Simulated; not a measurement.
## Li2HN (R3m): from the cell to its phonons: linear response at the zone centre

DFT LDA, scalar-relativistic, plane waves, PAW; PAW set soft_1.

The cell comes from relaxations at this level that are not shown. The zone centre comes first: it holds the modes that light can see, as far as symmetry allows. The response to a homogeneous field gives the Born charges and the dielectric tensor, and its change with displacement the Raman tensors.

input.yaml

```yaml
crystal:
  lattice:
    - [1.7489187373, 1.0097387038, 2.928737337]
    - [-1.7489187373, 1.0097387038, 2.928737337]
    - [0.0, -2.0194774076, 2.928737337]
  atoms:
    - { symbol: Li, position: [0.2836657186, 0.2836657186, 0.2836657186] }
    - { symbol: Li, position: [0.7455720293, 0.7455720293, 0.7455720293] }
    - { symbol: H, position: [0.0904238039, 0.0904238039, 0.0904238039] }
    - { symbol: "N", position: [0.9733374482, 0.9733374482, 0.9733374482] }
kpoints:
  mp_grid: { grid: [9, 9, 9] }
hamiltonian:
  xc: lda
  pseudopotentials: { kind: paw, paw: { folder: soft_1 }, xc_functional: pbe }
scf:
  occupations: { method: fixed }
output:
  eigenvalues: true
phonons:
  method: dfpt
  dielectric: true
  rigid_motions: translations
  raman: true
```

Command:

```
$ dft run input.yaml --threads 4 --pin off --max-ram 10240MiB --backend cpu --events-out ev --progress --plain --runs-dir out
```

Q: Predict the Born charge.

With one main axis (trigonal system), two principal values must be equal and the third, along that axis, is free. Neutrality makes the Born charges add up to zero. The most electronegative element, N, alone carries negative charge.

This step gave:

```yaml
gap_on_the_k_mesh: 2.893 eV
volume_per_atom: 7.758 Å³
sum_rule_residual_before_enforcement: 8.47e-5 eV/Å²
miss_of_the_charge_sum_rule: 7.62e-4 e
estimated_error_of_the_dielectric_tensor: 0.009454
estimated_error_of_the_born_charges: 0.006637 e
highest_optical_mode_at_the_zone_centre_no_lo_to_term: 3449 cm⁻¹
lowest_optical_zone_centre_mode: -363.6 cm⁻¹
mean_high_frequency_dielectric_constant: 3.625
largest_born_charge_third_of_the_trace: -1.824 e
top_of_the_zone_centre_spectrum_with_the_field: 3452 cm⁻¹
```

Without the LO-TO term. Patterns of degenerate modes are one choice out of their space. Modes at Γ, with each element's share of the kinetic energy (negative means imaginary):

```tsv
mode	frequency (cm⁻¹)	symmetry	Li %	H %	N %
1	-363.6	E	14	73	12
2	-363.6	E	14	73	12
3	0.0	acoustic	48	3	48
4	0.0	acoustic	48	3	48
5	0.0	acoustic	48	3	48
6	371.6	A1	76	2	22
7	440.1	E	50	14	36
8	440.1	E	50	14	36
9	478.6	A1	76	1	23
10	551.8	E	88	9	3
11	551.8	E	88	9	3
12	3448.6	A1	0	94	6
```

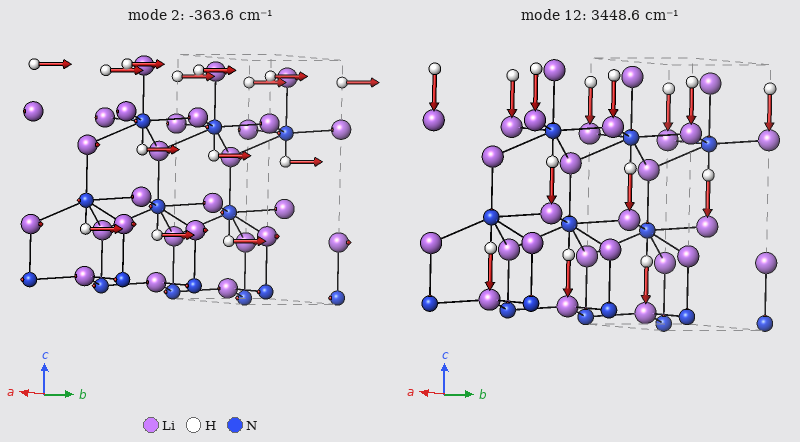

Displacement patterns of modes 2 and 12 at Γ; arrows are exaggerated. Bonds to atoms that aren't drawn are left out. 3×1×1 conventional cells are drawn. Some periodic images of atoms are drawn too.

Optical modes at the zone centre, without and with the macroscopic field of the longitudinal modes; each column is sorted by frequency, so a row need not hold one and the same mode. Modes with and without the field, by row:

```tsv
rank among optical modes	no field (cm⁻¹)	q along (1, 0, 0) (cm⁻¹)	q along (0, 0, 1) (cm⁻¹)
1	-363.6	-363.6	-363.6
2	-363.6	-264.2	-363.6
3	371.6	371.6	418.9
4	440.1	440.1	440.1
5	440.1	478.6	440.1
6	478.6	530.2	551.8
7	551.8	551.8	551.8
8	551.8	617.9	658
9	3449	3449	3452
```

Born charge (rows field, columns displacement) (e), principal values of the symmetric part by kind of site:

```tsv
atom	atoms with these values	low	middle	high	mean
Li1	1	0.75	0.75	1.04	0.85
Li2	1	0.87	0.87	1.03	0.92
H3	1	-0.34	0.25	0.25	0.05
N4	1	-1.87	-1.87	-1.73	-1.82
```

In full for H3:

```
 0.25  0.00  0.00
 0.00  0.25  0.00
 0.00  0.00 -0.34
```

High-frequency dielectric tensor:

```
3.52 0.00 0.00
0.00 3.52 0.00
0.00 0.00 3.84
```

Transverse modes; imaginary modes are left out. Lines of the infrared spectrum (strongest = 100):

```tsv
position (cm⁻¹)	label	relative intensity
372	A1	55
440	E	100
479	A1	55
552	E	12
3449	A1	10
```

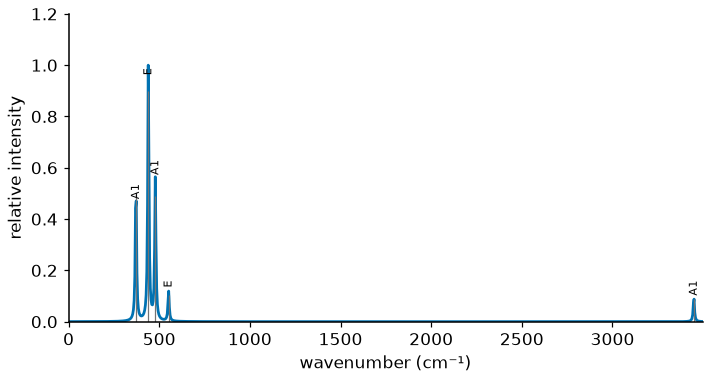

The infrared spectrum, broadened with Lorentzians of width 8 cm⁻¹; bars mark the lines.

Activity x (w_L - w)^4 (n + 1)/w, 532 nm, 300 K; imaginary modes are left out; modes without the macroscopic field alone. Lines of the Raman spectrum (strongest = 100):

```tsv
position (cm⁻¹)	label	relative intensity
372	A1	19
440	E	25
479	A1	14
552	E	32
3449	A1	100
```

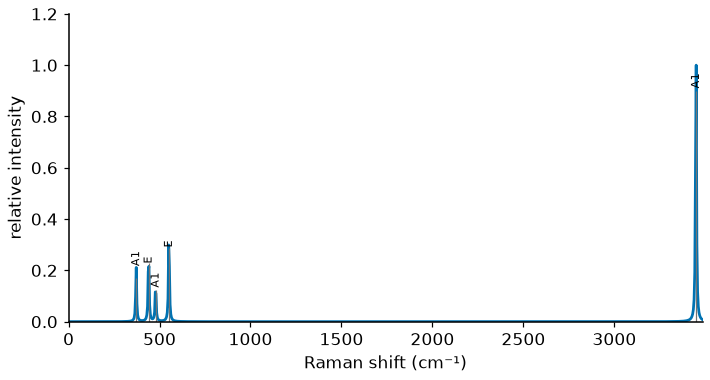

The Raman spectrum, broadened with Lorentzians of width 6 cm⁻¹; bars mark the lines.

Static second-order susceptibility (pm/V), twice the coefficient d of second-harmonic generation. Second order susceptibility, by row:

```tsv
field along	xx	yy	zz	yz	xz	xy
x	0	0	0	0	1.41	0.96
y	0.96	-0.96	0	1.41	0	0
z	1.41	1.41	16.42	0	0	0
```

The run (DFPT phonons and Raman tensors, LDA, Li2HN, 4 atoms, k-mesh 9×9×9, cutoff 420 eV) took 29 s on 4 threads of Intel Xeon Platinum 8375C at 2.90GHz (Ice Lake), shared host.

[Logs are printed without paths, hosts, clocks, repeated set-up lines and the standing remarks that a program may print on its own settings, such as how far it seeks lower states.]

[Hosts, paths, dates, database ids (printed as entryN), source tags and the programs' standing remarks are cut or masked in the printed files.]
